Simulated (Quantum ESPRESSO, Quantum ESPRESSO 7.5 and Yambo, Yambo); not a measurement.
**Excitons of RbBr (Fm-3m) on ever denser meshes**

Aim: follow the lowest exciton of RbBr (Fm-3m) as the mesh is refined.

Main program and level: Quantum ESPRESSO 7.5 and Yambo 5.3.0; PBE and many-body steps on it, plane waves.

The database entry behind the starting cell differs from later determinations by our own check (about 0.5 % short), so it need not match the best structure at ambient conditions.

## (1) Set-up

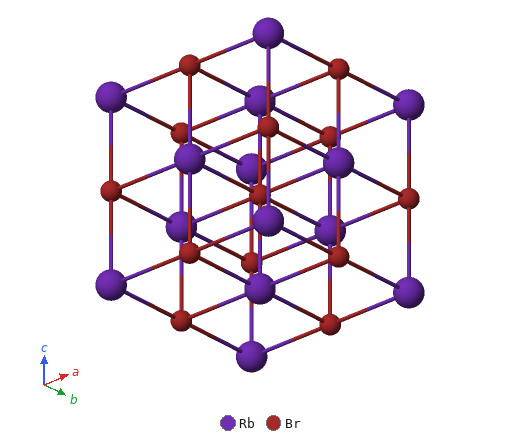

The cell as given, from a free direction (rubidium purple, bromine red). This picture shows the conventional cell, with its axes. Some periodic images of atoms are drawn too.

The cell and positions come from the Crystallography Open Database and are kept as given unless a step says otherwise.

## (2) Empty states on the mesh, 4×4×4 mesh, 131 bands

This step: Quantum ESPRESSO 7.5; DFT, PBE, plane waves, norm-conserving pseudopotentials.

The sums over transitions need many empty states on a uniform mesh; this step solves for them.

File pw.in:

```
&control
  calculation = 'nscf'
  prefix = 'x'
  outdir = 'o'
  pseudo_dir = 'pseudo'
/
&system
  ibrav = 0
  nat = 2
  ntyp = 2
  ecutwfc = 76.0
  nbnd = 131
  force_symmorphic = .true.
/
&electrons
  conv_thr = 1e-9
  electron_maxstep = 80
  diago_full_acc = .true.
  diago_thr_init = 5e-6
/
ATOMIC_SPECIES
  Rb 85.468 Rb.upf
  Br 79.904 Br.upf
CELL_PARAMETERS angstrom
  0.0000000000 3.4270000000 3.4270000000
  3.4270000000 0.0000000000 3.4270000000
  3.4270000000 3.4270000000 -0.0000000000
ATOMIC_POSITIONS crystal
  Rb 0.0000000000 0.0000000000 0.0000000000
  Br 0.5000000000 0.5000000000 0.5000000000
K_POINTS automatic
  4 4 4 0 0 0
```

Command:

```
$ OMP_NUM_THREADS=1 mpirun -n 4 pw.x -nk 4 -in pw.in > pw.out
```

Log:

```text
Program PWSCF v.7.5 starts

     This program is part of the open-source Quantum ESPRESSO suite
     for quantum simulation of materials; please cite
         "P. Giannozzi et al., J. Phys.:Condens. Matter 21 395502 (2009);
         "P. Giannozzi et al., J. Phys.:Condens. Matter 29 465901 (2017);
         "P. Giannozzi et al., J. Chem. Phys. 152 154105 (2020);
     in publications or presentations arising from this work. More details at

     Atomic positions and unit cell read from directory:
     o/x.save/

     Message from routine setup:
[...]
k =-0.3536-0.3536 0.3536 (  6116 PWs)   bands (ev):

[...]
46.1279  46.1888  46.2049  49.0310  49.9487  51.7198  51.7198  52.7416
     [... 5 further rows ...]
    69.1494  69.4130  69.6386  69.6386  70.1184  73.1946  73.1946  74.0750
    74.0750  74.2586  74.3594

          k = 0.3536 0.0000 0.0000 (  6102 PWs)   bands (ev):

     [... further k-points ...]

     highest occupied, lowest unoccupied level (ev):     2.1322    6.4965

     XML data file, pseudopotentials, collected wavefunctions

=------------------------------------------------------------------------------=
   JOB DONE.
=------------------------------------------------------------------------------=
```

The job ended after 18 s (4 MPI ranks of Arm Neoverse V1, shared host; peak memory 0.49 GiB).

This step gave:

| Quantity | Value |
| --- | --- |
| gap | 4.364 eV |
| k of the valence top | 0, 0, 0 |
| k of the conduction bottom | 0, 0, 0 |
| least direct gap | 4.364 eV |
| k points computed | 8 |
| lowest point of the top converged band, above the valence top | 70.4349 eV |

On this mesh the gap is 4.364 eV.

The density comes from a self-consistent run that is not shown.

## (3) Conversion and set-up

This step: Yambo 5.3.0; conversion and set-up on PBE, plane waves, norm-conserving pseudopotentials.

The states are converted to the many-body program's format and the q mesh is built.

Command:

```
$ (cd o/x.save; p2y > p2y.log; mv SAVE ../..); yambo > setup.log
```

Log:

```text
 Yambo, version 5.3.0

 [02] CORE Variables Setup
 =========================

  [02.01] Unit cells
  ==================

  Cell kind             :  FCC
  Atoms in the cell     :  Rb  Br
  number of Rb atoms    :  1
  number of Br atoms    :  1

  List of atomic masses
  Mass of Rb    :  85.46800
  Mass of Br    :  79.90400

  List of atomic coordinates    : [cc]
  Rb1       :  0.000000  0.000000  0.000000  order 1
  Br1       :  6.476091  6.476091  6.476091  order 2

  Alat factors          :  6.476091  6.476091  6.476091 [a.u.]
  Direct lattice volume :  543.2114 [a.u.]
[...]
==========================================

 IBZ Q-points                                      :   8
 BZ  Q-points                                      :   64

 K/Q-points units:
 rlu = crystal or reduced units; cc = cartesian coordinates; iku = interal k-units

 Q [1]          [rlu]:  0.000000  0.000000  0.000000
 Q [2]          [rlu]:  0.20505E-16 -0.72508E-17  0.25000
 Q [3]          [rlu]: -0.41010E-16  0.14502E-16 -0.50000
[...]
Q [7]          [rlu]: -0.63786E-16 -0.50000     -0.50000
 Q [8]          [rlu]:  0.250000 -0.500000 -0.250000

  [03.01] X indexes
  =================

   [03.01.01] Sigma indexes
   ========================

 [06] Game Over & Game summary
```

## (4) Screening and self-energy, 4×4×4 mesh, 131 bands, screening to 149.7 eV

G0W0 replaces the xc potential by the self-energy, built once from these orbitals. Only a window of levels is corrected, while the sums run over the empty bands that the input names.

This step: G0W0 on PBE, plane waves, norm-conserving pseudopotentials.

File gw1.in:

```
HF_and_locXC
gw0
dyson
ppa
em1d
rim_cut
RandQpts= 1000000
RandGvec= 1 RL
EXXRLvcs= 76 Ry
VXCRLvcs= 304 Ry
Chimod= "HARTREE"
% BndsRnXp
 1 | 131 |
%
NGsBlkXp= 11 Ry
% LongDrXp
 1 | 1 | 1 |
%
% GbndRnge
 1 | 131 |
%
DysSolver= "n"
ExtendOut
PPAPntXp= 27.21138 eV
% QPkrange
 1 | 1 | 12 | 15 |
%
```

Command:

```
$ OMP_NUM_THREADS=1 mpirun -n 4 yambo -F gw1.in -J gw1 -C gw1 > gw1.log
```

Log:

```text
 Yambo, version 5.3.0

 [02] CORE Variables Setup
 =========================

  [... cell, symmetries and grids as in the set-up ...]

  [02.05] Energies & Occupations
  ==============================

  [X] === General ===
  [X] Electronic Temperature                        :  0.000000  0.000000 [eV K]
  [X] Bosonic    Temperature                        :  0.000000  0.000000 [eV K]
  [X] Finite Temperature mode                       : no
  [X] El. density                                   :  0.32300E+24 [cm-3]
[...]
Sx RL components                                 :   6081

   QP @ state[ 1 ] K range                          :  1  1
   QP @ state[ 1 ] b range                          :  12  15
   GF energies kind                                 : Perdew, Burke & Ernzerhof(X)+Perdew, Burke & Ernzerhof(C)
   GF WF`s kind                                     : Perdew, Burke & Ernzerhof(X)+Perdew, Burke & Ernzerhof(C)
   Xs energies kind                                 : Perdew, Burke & Ernzerhof(X)+Perdew, Burke & Ernzerhof(C)
   Xs WF`s kind                                     : Perdew, Burke & Ernzerhof(X)+Perdew, Burke & Ernzerhof(C)

 [11] Game Over & Game summary
```

Numbers from this step:

```
G0W0 gap on the points computed              : 7.505 eV
starting gap on the mesh                     : 4.364 eV
k of the valence top                         : 0, 0, 0
k of the conduction bottom                   : 0, 0, 0
least direct G0W0 gap on the computed points : 7.505 eV
```

The gap on the mesh goes from 4.36 eV to 7.50 eV, a correction of +3.14 eV.

The gap opens by 3.141 eV; the next steps shift the empty bands rigidly by 3.141 eV.

## (5) Empty states on the mesh, 4×4×4 mesh, 31 bands

This step: Quantum ESPRESSO 7.5; DFT, PBE, plane waves, norm-conserving pseudopotentials.

Changes to pw.in since step 2:

```diff
@@ -11,3 +11,3 @@
   ecutwfc = 76.0
-  nbnd = 131
+  nbnd = 31
   force_symmorphic = .true.
```

Command:

```
$ OMP_NUM_THREADS=1 mpirun -n 4 pw.x -nk 4 -in pw.in > pw.out
```

Log:

```text
[banner, memory and clock lines left out]
Program PWSCF v.7.5 starts

     Atomic positions and unit cell read from directory:
     o/x.save/

     Message from routine setup:
     using ibrav=0 with symmetry is DISCOURAGED, use correct ibrav instead

     G-vector sticks info

     bravais-lattice index     =            0
     lattice parameter (alat)  =       9.1586  a.u.
     unit-cell volume          =     543.2114 (a.u.)^3
     number of atoms/cell      =            2
     number of atomic types    =            2
     number of electrons       =        26.00
[...]
k = 0.1768 0.1768-0.1768 (  6072 PWs)   bands (ev):

[...]
17.4168  17.9820  20.2831  20.7035  20.7035  22.2639  22.2639

          k =-0.3536-0.3536 0.3536 (  6116 PWs)   bands (ev):

[...]
-6.3691  -6.3140   1.1454   1.7780   1.7780   8.9491   9.8525  11.6260
    11.6260  12.2998  12.2998  13.0347  13.4643  13.4643  15.1748  15.4555
    15.4555  18.7660  20.6564  21.5105  21.5105  22.7732  22.7732

          k = 0.3536 0.0000 0.0000 (  6102 PWs)   bands (ev):

     [... further k-points ...]

     highest occupied, lowest unoccupied level (ev):     2.1322    6.4965

     XML data file, pseudopotentials, collected wavefunctions
```

Elapsed: 4.5 s, on 4 MPI ranks; peak memory 0.29 GiB; 18 s of CPU time.

Numbers from this step:

```
gap                                                           : 4.364 eV
k of the valence top                                          : 0, 0, 0
k of the conduction bottom                                    : 0, 0, 0
least direct gap                                              : 4.364 eV
k points computed                                             : 8
lowest point of the top converged band, above the valence top : 19.10 eV
```

On this mesh the gap is 4.364 eV.

## (6) Conversion and set-up

This step: Yambo 5.3.0; conversion and set-up on PBE, plane waves, norm-conserving pseudopotentials.

Command:

```
$ (cd o/x.save; p2y > p2y.log; mv SAVE ../..); yambo > setup.log
```

Log:

```text
 Yambo, version 5.3.0

 [02] CORE Variables Setup
 =========================

  [02.01] Unit cells
  ==================

  Cell kind             :  FCC
  Atoms in the cell     :  Rb  Br
  number of Rb atoms    :  1
  number of Br atoms    :  1

  List of atomic masses
  Mass of Rb    :  85.46800
  Mass of Br    :  79.90400

  List of atomic coordinates    : [cc]
  Rb1       :  0.000000  0.000000  0.000000  order 1
  Br1       :  6.476091  6.476091  6.476091  order 2

  Alat factors          :  6.476091  6.476091  6.476091 [a.u.]
  Direct lattice volume :  543.2114 [a.u.]
[...]
==========================================

 IBZ Q-points                                      :   8
 BZ  Q-points                                      :   64

 K/Q-points units:
 rlu = crystal or reduced units; cc = cartesian coordinates; iku = interal k-units

 Q [1]          [rlu]:  0.000000  0.000000  0.000000
 Q [2]          [rlu]:  0.20505E-16 -0.72508E-17  0.25000
 Q [3]          [rlu]: -0.41010E-16  0.14502E-16 -0.50000
[...]
Q [7]          [rlu]: -0.63786E-16 -0.50000     -0.50000
 Q [8]          [rlu]:  0.250000 -0.500000 -0.250000

  [03.01] X indexes
  =================

   [03.01.01] Sigma indexes
   ========================

 [06] Game Over & Game summary
```

[end of part 1 of 4]

[Paths, hosts, dates, memory and timing lines, banners, echoed tables and standing remarks are left out of the program output.]

[Logs are printed without paths, hosts, clocks, repeated set-up lines and the standing remarks that a program may print on its own settings, such as how far it seeks lower states.]

[Runs of the session that timed out or met a known fault of the program may be left out.]

[Hosts, paths, dates, database ids (printed as entryN), source tags and the programs' standing remarks are cut or masked in the printed files.]
